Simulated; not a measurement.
Run report: SiH3O4 (charge −1), single-point calculation

System: SiH3O4, charge −1, SMILES [O-][Si](O)(O)O.
Method: RKS PBE0-D4/def2-TZVPPD.

The geometry is a minimum found at another level. The geometry comes from this level: PBE0-D4/def2-TZVP.

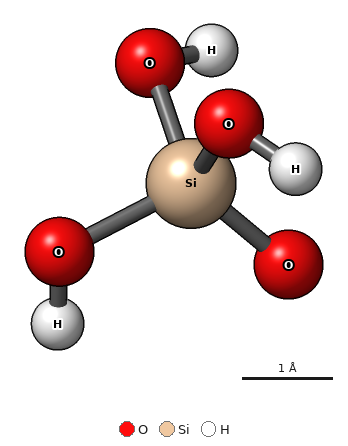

Figure 1. The structure (ball-and-stick view, seen at a tilt).

## Input
```yaml
crystal:
  periodic: [false, false, false]
  atoms:
    - {symbol: O, position_ang: [-1.413526, 0.197759, 0.825050]}
    - {symbol: Si, position_ang: [-0.077975, 0.010881, 0.045630]}
    - {symbol: O, position_ang: [1.319282, 0.127537, 0.978782]}
    - {symbol: O, position_ang: [0.191906, 1.122101, -1.190952]}
    - {symbol: O, position_ang: [0.099014, -1.475058, -0.727304]}
    - {symbol: H, position_ang: [1.074096, 0.563758, 1.796605]}
    - {symbol: H, position_ang: [-0.653713, 1.525839, -1.393852]}
    - {symbol: H, position_ang: [-0.539094, -2.072826, -0.333940]}
basis:
  gaussian: {orbitals: "def2-TZVPPD.json"}
total_charge: -1
hamiltonian: {xc: pbe0, dispersion: d4}
```

Machine: 4 CPU threads, shared host.

## Output
```
Functional definition: PBE0
  name "PBE0"
  cite "Adamo & Barone, J. Chem. Phys. 110, 6158 (1999) doi:10.1063/1.478522"
  cite "Perdew, Burke & Ernzerhof, Phys. Rev. Lett. 77, 3865 (1996) doi:10.1103/PhysRevLett.77.3865"
  parent pbe
  parameter a = 0.25
  parameter kappa = 0.804
  parameter beta = 0.06672455060314922
  exchange = (1 - a)*pbe_x(kappa = kappa, mu = beta*pi^2/3) + a*exact_x
  correlation = pbe_c(beta = beta)
1235 factors; their error is unknown
mean field evaluation 1: about -16106.0664 eV, gradient 6.7e1 eV
mean field evaluation 2: about -16086.9391 eV, gradient 1.2e2 eV
mean field evaluation 4: about -16113.3355 eV, gradient 4.7e0 eV
mean field evaluation 8: about -16113.3700 eV, gradient 2.0e-2 eV
mean field evaluation 16: about -16113.4149 eV, gradient 1.4e-5 eV
mean field -16113.41485894 eV, -592.1570740010 hartree, gradient 1.4e-5 eV, S^2 0.000000; 0 other end points of the search recorded, 0 dependent functions left out
reference -16113.41490182 eV, -592.1570755771 hartree; 25, 25 occupied and 234, 234 virtual orbitals, 1235 factors
Total energy: -16113.56774208 eV, -592.1626923531 hartree
```

## Results in brief

```tsv
quantity	value
outcome	converged
total energy	−16113.5677 eV
mean-field energy	−16113.4149 eV
dispersion energy	−0.1528 eV
SCF solution under orbital rotations	stable
wall time	2.1 s (CPU time 7.2 s)
peak memory	0.53 GiB
```
